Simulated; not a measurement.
# Run report: C₂H₈GaN, molecular dynamics (part 1 of 2)

C₂H₈GaN, computed with RKS PBE-d4/6-31G*.

The geometry comes from this level: PBE0-D4/def2-TZVP. Figures and captions count atoms from 1; the log counts them from 0 in places.

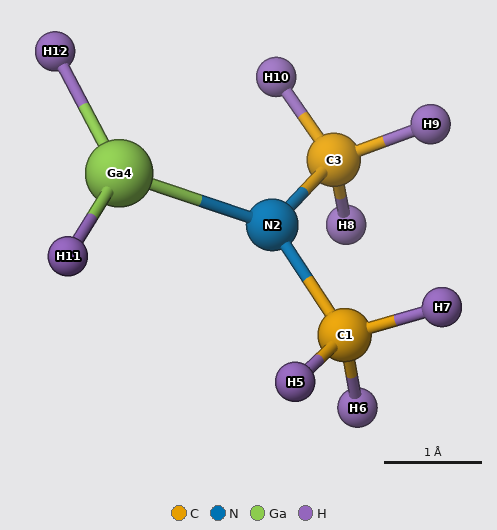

Figure 1. The starting structure (ball-and-stick view, seen at a tilt; atoms are numbered from 1 in the order of the input). Sticks mark near contacts. Bond lengths as drawn: C–H 1.09 to 1.10 Å, C–N 1.44 Å, Ga–H 1.56 Å and Ga–N 1.82 Å.

Input
```yaml
crystal:
  periodic: [false, false, false]
  atoms:
    - {symbol: C, position_ang: [-0.158504, 1.312654, -0.463164]}
    - {symbol: N, position_ang: [-0.028822, -0.056193, -0.035907]}
    - {symbol: C, position_ang: [0.732576, -0.193318, 1.178419]}
    - {symbol: Ga, position_ang: [-0.751001, -1.464287, -0.935674]}
    - {symbol: H, position_ang: [-0.740356, 1.377240, -1.384719]}
    - {symbol: H, position_ang: [-0.661501, 1.927452, 0.297716]}
    - {symbol: H, position_ang: [0.823176, 1.772111, -0.650572]}
    - {symbol: H, position_ang: [0.268370, 0.356190, 2.010569]}
    - {symbol: H, position_ang: [1.752951, 0.200686, 1.062155]}
    - {symbol: H, position_ang: [0.809532, -1.242377, 1.470894]}
    - {symbol: H, position_ang: [-1.544039, -1.114729, -2.234522]}
    - {symbol: H, position_ang: [-0.502382, -2.875416, -0.315183]}
basis:
  gaussian: {orbitals: "6-31G*"}
hamiltonian: {xc: {name: PBE}, dispersion: d4}
md: {timestep: 0.5 fs, n_steps: 50, ensemble: nvt_nose_hoover, temperature: 1500, initial_velocities: maxwell_boltzmann, seed: 12}
```

Machine: 4 threads of Arm Neoverse V1, 23 GiB of memory available, shared host.

Launched with:
```bash
dft run in.yaml --threads 4 --pin off --events-out ev --progress --plain --max-ram 10444MiB
```

The program's output
```
Functional definition: PBE
  name "PBE"
  cite "Perdew, Burke & Ernzerhof, Phys. Rev. Lett. 77, 3865 (1996) doi:10.1103/PhysRevLett.77.3865"
  parent pbe
  parameter kappa = 0.804
  parameter beta = 0.06672455060314922
  exchange = pbe_x(kappa = kappa, mu = beta*pi^2/3)
  correlation = pbe_c(beta = beta)
1266 factors; their error is unknown
mean field evaluation 1: about -56040.5169 eV, gradient 7.2e1 eV
mean field evaluation 2: about -55977.1366 eV, gradient 1.6e2 eV
mean field evaluation 4: about -56051.5032 eV, gradient 1.3e1 eV
mean field evaluation 8: about -56051.7880 eV, gradient 2.9e-1 eV
mean field evaluation 16: about -56051.7288 eV, gradient 1.5e-4 eV
mean field -56051.72877898 eV, -2059.8630394013 hartree, gradient 5.9e-5 eV, S^2 0.000000; 0 other end points of the search recorded, 0 dependent functions left out
the calculation of the forces begins
reference -56051.72882469 eV, -2059.8630410810 hartree; 29, 29 occupied and 67, 67 virtual orbitals, 1266 factors
md step     0: t =     0.00 fs  T =  1500.0 K  F+E_penalty+E_count = -56051.96701556 eV  E_kin = 1.938900 eV  conserved = -56050.02811558 eV  (27 SCF iters)
these checks for a lower state are left out or cut short: starts, cluster_reference, orbital_swaps, neighbouring_geometries, increment
1266 factors; their error is unknown
mean field -56051.70296403 eV, -2059.8620907193 hartree, gradient 7.3e-6 eV, S^2 0.000000; 0 other end points of the search recorded, 0 dependent functions left out
the calculation of the forces begins
reference -56051.70300980 eV, -2059.8620924014 hartree; 29, 29 occupied and 67, 67 virtual orbitals, 1266 factors
md step     1: t =     0.50 fs  T =  1480.4 K  F+E_penalty+E_count = -56051.94146325 eV  E_kin = 1.913553 eV  conserved = -56050.02791085 eV  (31 SCF iters, 3 dispersion substeps)
[... from here on the SCF iterations and repeated set-up lines of each step are left out, up to the last step ...]
md step     2: t =     1.00 fs  T =  1418.4 K  F+E_penalty+E_count = -56051.86018383 eV  E_kin = 1.833404 eV  conserved = -56050.02678149 eV  (31 SCF iters, 3 dispersion substeps)
md step     3: t =     1.50 fs  T =  1327.3 K  F+E_penalty+E_count = -56051.74089102 eV  E_kin = 1.715729 eV  conserved = -56050.02517075 eV  (31 SCF iters, 3 dispersion substeps)
md step     4: t =     2.00 fs  T =  1226.1 K  F+E_penalty+E_count = -56051.60854236 eV  E_kin = 1.584816 eV  conserved = -56050.02375078 eV  (31 SCF iters, 3 dispersion substeps)
md step     5: t =     2.50 fs  T =  1131.3 K  F+E_penalty+E_count = -56051.48524061 eV  E_kin = 1.462257 eV  conserved = -56050.02303563 eV  (30 SCF iters, 3 dispersion substeps)
md step     6: t =     3.00 fs  T =  1051.8 K  F+E_penalty+E_count = -56051.38253752 eV  E_kin = 1.359578 eV  conserved = -56050.02305537 eV  (30 SCF iters, 3 dispersion substeps)
md step     7: t =     3.50 fs  T =   988.3 K  F+E_penalty+E_count = -56051.30073839 eV  E_kin = 1.277458 eV  conserved = -56050.02343618 eV  (30 SCF iters, 3 dispersion substeps)
md step     8: t =     4.00 fs  T =   936.6 K  F+E_penalty+E_count = -56051.23418094 eV  E_kin = 1.210637 eV  conserved = -56050.02377804 eV  (31 SCF iters, 3 dispersion substeps)
md step     9: t =     4.50 fs  T =   892.5 K  F+E_penalty+E_count = -56051.17719863 eV  E_kin = 1.153602 eV  conserved = -56050.02392637 eV  (31 SCF iters, 3 dispersion substeps)
md step    10: t =     5.00 fs  T =   853.5 K  F+E_penalty+E_count = -56051.12674952 eV  E_kin = 1.103238 eV  conserved = -56050.02395679 eV  (31 SCF iters, 3 dispersion substeps)
md step    11: t =     5.50 fs  T =   818.7 K  F+E_penalty+E_count = -56051.08166661 eV  E_kin = 1.058232 eV  conserved = -56050.02401256 eV  (31 SCF iters, 3 dispersion substeps)
md step    12: t =     6.00 fs  T =   787.0 K  F+E_penalty+E_count = -56051.04076807 eV  E_kin = 1.017332 eV  conserved = -56050.02416543 eV  (32 SCF iters, 3 dispersion substeps)
md step    13: t =     6.50 fs  T =   757.0 K  F+E_penalty+E_count = -56051.00191407 eV  E_kin = 0.978458 eV  conserved = -56050.02435463 eV  (33 SCF iters, 3 dispersion substeps)
md step    14: t =     7.00 fs  T =   726.9 K  F+E_penalty+E_count = -56050.96295823 eV  E_kin = 0.939641 eV  conserved = -56050.02440284 eV  (33 SCF iters, 3 dispersion substeps)
md step    15: t =     7.50 fs  T =   697.4 K  F+E_penalty+E_count = -56050.92432395 eV  E_kin = 0.901500 eV  conserved = -56050.02411252 eV  (33 SCF iters, 3 dispersion substeps)
md step    16: t =     8.00 fs  T =   672.9 K  F+E_penalty+E_count = -56050.89169397 eV  E_kin = 0.869763 eV  conserved = -56050.02343820 eV  (33 SCF iters, 3 dispersion substeps)
md step    17: t =     8.50 fs  T =   661.7 K  F+E_penalty+E_count = -56050.87627513 eV  E_kin = 0.855377 eV  conserved = -56050.02264326 eV  (29 SCF iters, 3 dispersion substeps)
md step    18: t =     9.00 fs  T =   673.3 K  F+E_penalty+E_count = -56050.89052757 eV  E_kin = 0.870278 eV  conserved = -56050.02225587 eV  (33 SCF iters, 3 dispersion substeps)
md step    19: t =     9.50 fs  T =   711.6 K  F+E_penalty+E_count = -56050.94028224 eV  E_kin = 0.919852 eV  conserved = -56050.02273259 eV  (32 SCF iters, 3 dispersion substeps)
md step    20: t =    10.00 fs  T =   771.1 K  F+E_penalty+E_count = -56051.01817177 eV  E_kin = 0.996742 eV  conserved = -56050.02407409 eV  (31 SCF iters, 3 dispersion substeps)
md step    21: t =    10.50 fs  T =   836.3 K  F+E_penalty+E_count = -56051.10377255 eV  E_kin = 1.081048 eV  conserved = -56050.02576559 eV  (31 SCF iters, 3 dispersion substeps)
md step    22: t =    11.00 fs  T =   887.9 K  F+E_penalty+E_count = -56051.17127919 eV  E_kin = 1.147687 eV  conserved = -56050.02708279 eV  (31 SCF iters, 3 dispersion substeps)
md step    23: t =    11.50 fs  T =   910.4 K  F+E_penalty+E_count = -56051.20032209 eV  E_kin = 1.176814 eV  conserved = -56050.02749295 eV  (31 SCF iters, 3 dispersion substeps)
md step    24: t =    12.00 fs  T =   898.6 K  F+E_penalty+E_count = -56051.18399135 eV  E_kin = 1.161570 eV  conserved = -56050.02692528 eV  (31 SCF iters, 3 dispersion substeps)
md step    25: t =    12.50 fs  T =   858.1 K  F+E_penalty+E_count = -56051.12998645 eV  E_kin = 1.109217 eV  conserved = -56050.02580111 eV  (31 SCF iters, 3 dispersion substeps)
md step    26: t =    13.00 fs  T =   801.0 K  F+E_penalty+E_count = -56051.05451368 eV  E_kin = 1.035311 eV  conserved = -56050.02475600 eV  (31 SCF iters, 3 dispersion substeps)
md step    27: t =    13.50 fs  T =   738.7 K  F+E_penalty+E_count = -56050.97303831 eV  E_kin = 0.954903 eV  conserved = -56050.02419654 eV  (31 SCF iters, 3 dispersion substeps)
md step    28: t =    14.00 fs  T =   678.3 K  F+E_penalty+E_count = -56050.89422877 eV  E_kin = 0.876712 eV  conserved = -56050.02406894 eV  (31 SCF iters, 3 dispersion substeps)
md step    29: t =    14.50 fs  T =   621.5 K  F+E_penalty+E_count = -56050.82041140 eV  E_kin = 0.803391 eV  conserved = -56050.02404579 eV  (31 SCF iters, 3 dispersion substeps)
md step    30: t =    15.00 fs  T =   569.2 K  F+E_penalty+E_count = -56050.75208514 eV  E_kin = 0.735693 eV  conserved = -56050.02387372 eV  (31 SCF iters, 3 dispersion substeps)
md step    31: t =    15.50 fs  T =   523.0 K  F+E_penalty+E_count = -56050.69164088 eV  E_kin = 0.676029 eV  conserved = -56050.02353443 eV  (31 SCF iters, 3 dispersion substeps)
md step    32: t =    16.00 fs  T =   486.6 K  F+E_penalty+E_count = -56050.64381136 eV  E_kin = 0.628986 eV  conserved = -56050.02317740 eV  (31 SCF iters, 3 dispersion substeps)
md step    33: t =    16.50 fs  T =   463.7 K  F+E_penalty+E_count = -56050.61361775 eV  E_kin = 0.599414 eV  conserved = -56050.02298106 eV  (31 SCF iters, 3 dispersion substeps)
md step    34: t =    17.00 fs  T =   456.4 K  F+E_penalty+E_count = -56050.60375852 eV  E_kin = 0.589904 eV  conserved = -56050.02306392 eV  (30 SCF iters, 3 dispersion substeps)
md step    35: t =    17.50 fs  T =   463.5 K  F+E_penalty+E_count = -56050.61285719 eV  E_kin = 0.599073 eV  conserved = -56050.02344721 eV  (32 SCF iters, 3 dispersion substeps)
md step    36: t =    18.00 fs  T =   480.7 K  F+E_penalty+E_count = -56050.63522019 eV  E_kin = 0.621331 eV  conserved = -56050.02403917 eV  (29 SCF iters, 3 dispersion substeps)
md step    37: t =    18.50 fs  T =   501.6 K  F+E_penalty+E_count = -56050.66235404 eV  E_kin = 0.648402 eV  conserved = -56050.02463080 eV  (32 SCF iters, 3 dispersion substeps)
md step    38: t =    19.00 fs  T =   520.3 K  F+E_penalty+E_count = -56050.68624544 eV  E_kin = 0.672570 eV  conserved = -56050.02492636 eV  (32 SCF iters, 3 dispersion substeps)
md step    39: t =    19.50 fs  T =   534.6 K  F+E_penalty+E_count = -56050.70378419 eV  E_kin = 0.690981 eV  conserved = -56050.02466740 eV  (32 SCF iters, 3 dispersion substeps)
md step    40: t =    20.00 fs  T =   548.5 K  F+E_penalty+E_count = -56050.72031672 eV  E_kin = 0.708966 eV  conserved = -56050.02386822 eV  (32 SCF iters, 3 dispersion substeps)
md step    41: t =    20.50 fs  T =   571.8 K  F+E_penalty+E_count = -56050.74889059 eV  E_kin = 0.739098 eV  conserved = -56050.02300911 eV  (32 SCF iters, 3 dispersion substeps)
md step    42: t =    21.00 fs  T =   614.2 K  F+E_penalty+E_count = -56050.80274758 eV  E_kin = 0.793865 eV  conserved = -56050.02286444 eV  (32 SCF iters, 3 dispersion substeps)
md step    43: t =    21.50 fs  T =   676.9 K  F+E_penalty+E_count = -56050.88404083 eV  E_kin = 0.875014 eV  conserved = -56050.02386596 eV  (31 SCF iters, 3 dispersion substeps)
md step    44: t =    22.00 fs  T =   749.0 K  F+E_penalty+E_count = -56050.97788968 eV  E_kin = 0.968128 eV  conserved = -56050.02557533 eV  (31 SCF iters, 3 dispersion substeps)
md step    45: t =    22.50 fs  T =   811.4 K  F+E_penalty+E_count = -56051.05886676 eV  E_kin = 1.048806 eV  conserved = -56050.02696622 eV  (32 SCF iters, 3 dispersion substeps)
md step    46: t =    23.00 fs  T =   848.4 K  F+E_penalty+E_count = -56051.10580323 eV  E_kin = 1.096600 eV  conserved = -56050.02729493 eV  (33 SCF iters, 3 dispersion substeps)
md step    47: t =    23.50 fs  T =   855.2 K  F+E_penalty+E_count = -56051.11271783 eV  E_kin = 1.105411 eV  conserved = -56050.02664299 eV  (33 SCF iters, 3 dispersion substeps)
md step    48: t =    24.00 fs  T =   837.8 K  F+E_penalty+E_count = -56051.08803766 eV  E_kin = 1.082961 eV  conserved = -56050.02567381 eV  (32 SCF iters, 3 dispersion substeps)
md step    49: t =    24.50 fs  T =   806.3 K  F+E_penalty+E_count = -56051.04533156 eV  E_kin = 1.042215 eV  conserved = -56050.02496312 eV  (32 SCF iters, 3 dispersion substeps)
these checks for a lower state are left out or cut short: starts, cluster_reference, orbital_swaps, neighbouring_geometries, increment
1266 factors; their error is unknown
mean field -56050.75903951 eV, -2059.8274021331 hartree, gradient 1.1e-5 eV, S^2 0.000000; 0 other end points of the search recorded, 0 dependent functions left out
the calculation of the forces begins
reference -56050.75908583 eV, -2059.8274038353 hartree; 29, 29 occupied and 67, 67 virtual orbitals, 1266 factors
1266 factors; their error is unknown
mean field evaluation 416: about -56050.7695 eV, gradient 4.4e0 eV
mean field -56050.75903951 eV, -2059.8274021331 hartree, gradient 3.6e-5 eV, S^2 0.000000; 1 other end points of the search recorded, 0 dependent functions left out
the calculation of the forces begins
reference -56050.75908583 eV, -2059.8274038353 hartree; 29, 29 occupied and 67, 67 virtual orbitals, 1266 factors
md step    50: t =    25.00 fs  T =   768.5 K  F+E_penalty+E_count = -56050.99494498 eV  E_kin = 0.993417 eV  conserved = -56050.02459581 eV  (30 SCF iters, 3 dispersion substeps)
```

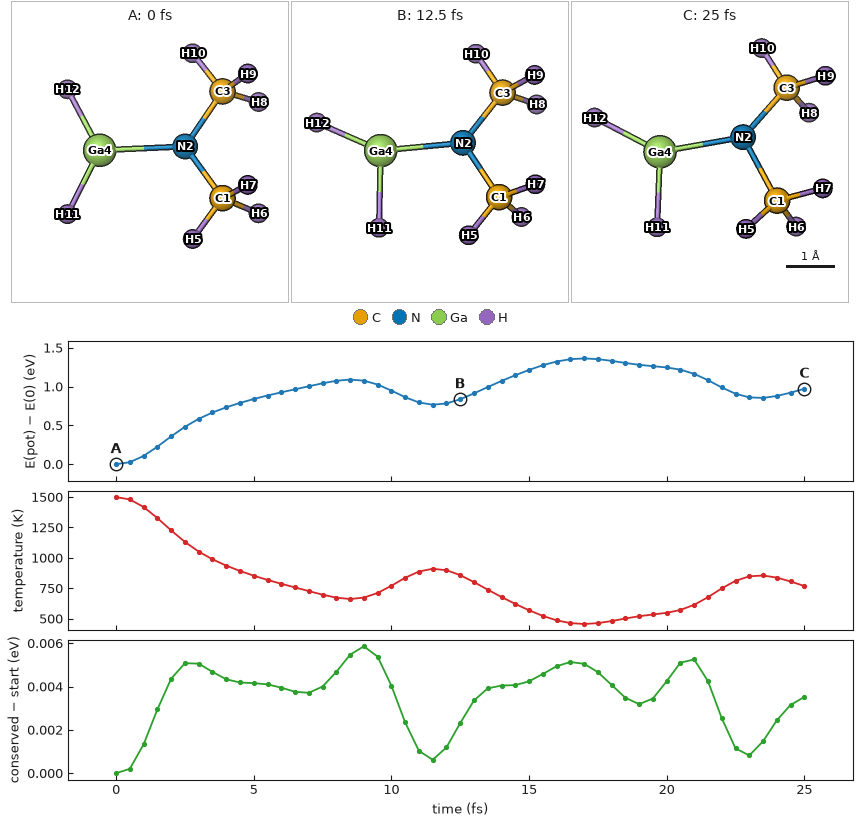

Figure 2. Frames of the molecular dynamics (ball-and-stick, seen at a tilt) above the curves, on which the letters mark them. The trajectory kept here has 51 frames over 25 fs. The temperature starts at 1500 K, ranges from 456 to 1500 K and averages 646 K over the second half. The potential energy ends 0.972 eV above its first value. The conserved quantity stays within 0.0059 eV. After an unweighted best fit of the last frame on the first, the root-mean-square displacement is 0.44 Å, and H12 has moved furthest (0.76 Å).

```
Total energy: -56050.99499130 eV, -2059.8360732015 hartree
Atom 0 at    -0.285749     1.242618    -0.526526 Å, force     2.576632    -0.150553     0.501106 eV/Å
Atom 1 at     0.208225    -0.153834    -0.088328 Å, force    -0.213411     1.370813     0.266641 eV/Å
Atom 2 at     0.791586    -0.144805     1.277767 Å, force    -0.978985     3.489019    -1.239618 eV/Å
Atom 3 at    -0.768942    -1.450033    -0.928285 Å, force    -1.079178    -0.552890    -0.874675 eV/Å
Atom 4 at    -0.388158     1.221960    -1.637500 Å, force    -0.297600     0.233375     0.726491 eV/Å
Atom 5 at    -1.150974     1.671723     0.018553 Å, force    -0.270939    -0.564297    -0.157674 eV/Å
Atom 6 at     0.561657     1.988956    -0.265666 Å, force    -0.758850    -0.908864    -0.485774 eV/Å
Atom 7 at    -0.052959     0.325330     1.885976 Å, force     1.244780    -0.228957     0.211730 eV/Å
Atom 8 at     1.751258     0.539483     1.302410 Å, force    -1.462537    -1.196558     0.183351 eV/Å
Atom 9 at     0.951230    -1.118560     1.630331 Å, force     0.613016    -1.780281     0.581438 eV/Å
Atom 10 at    -1.664338    -0.528494    -1.905834 Å, force     0.065520    -0.482132    -0.108977 eV/Å
Atom 11 at    -1.041898    -3.071947    -0.983394 Å, force     0.561551     0.771325     0.395961 eV/Å
Dipole moment:     0.113880     0.143661     0.285196 e Å
```

Trajectory as extended XYZ (Å, eV, eV/Å), 17 of the 51 frames kept, from step=0 to step=50
```
12
Properties=species:S:1:pos:R:3:forces:R:3 step=0 time_fs=0.0 energy=-56051.96702 temperature=1500.0
C    -0.1585    1.3127   -0.4632   -0.0400   0.1122  -0.0810
N    -0.0288   -0.0562   -0.0359   -0.0136  -0.0266  -0.0169
C     0.7326   -0.1933    1.1784    0.0644  -0.0645   0.1115
Ga   -0.7510   -1.4643   -0.9357   -0.1437  -0.2804  -0.1792
H    -0.7404    1.3772   -1.3847   -0.1967   0.0015  -0.3082
H    -0.6615    1.9275    0.2977   -0.1613   0.1996   0.2562
H     0.8232    1.7721   -0.6506    0.3262   0.1486  -0.0552
H     0.2684    0.3562    2.0106   -0.1540   0.1872   0.2697
H     1.7530    0.2007    1.0622    0.3335   0.1362  -0.0417
H     0.8095   -1.2424    1.4709    0.0148  -0.3561   0.0816
H    -1.5440   -1.1147   -2.2345   -0.0719   0.0678  -0.1236
H    -0.5024   -2.8754   -0.3152    0.0424  -0.1254   0.0869
12
Properties=species:S:1:pos:R:3:forces:R:3 step=3 time_fs=1.5 energy=-56051.74089 temperature=1327.3
C    -0.1642    1.2899   -0.4662    0.5864   1.3216  -0.4323
N    -0.0188   -0.0573   -0.0455    0.1351  -0.4436   0.2661
C     0.7260   -0.1896    1.1845    0.7371   2.6718  -0.8404
Ga   -0.7485   -1.4623   -0.9323   -0.4293  -0.2650  -0.4397
H    -0.7237    1.3306   -1.4226    0.0468   0.2269   0.2689
H    -0.6592    1.8849    0.3238   -0.4403   0.1492  -0.0562
H     0.8296    1.8474   -0.5954   -0.5722  -0.7044  -0.1291
H     0.2066    0.3615    2.0207    0.5630  -0.1512  -0.3150
H     1.7859    0.2296    0.9757   -1.0931  -0.3719   0.8084
H     0.7864   -1.2002    1.4106    0.3500  -2.3652   0.8468
H    -1.5716   -1.0217   -2.1903   -0.0299   0.0224  -0.1517
H    -0.6129   -2.9233   -0.4056    0.1462  -0.0905   0.1743
```

Time and hardware: the run behind this (12 atoms in its input) took 59 s of wall time on 4 threads of Arm Neoverse V1. The machine was shared with other jobs. The program was a development build.
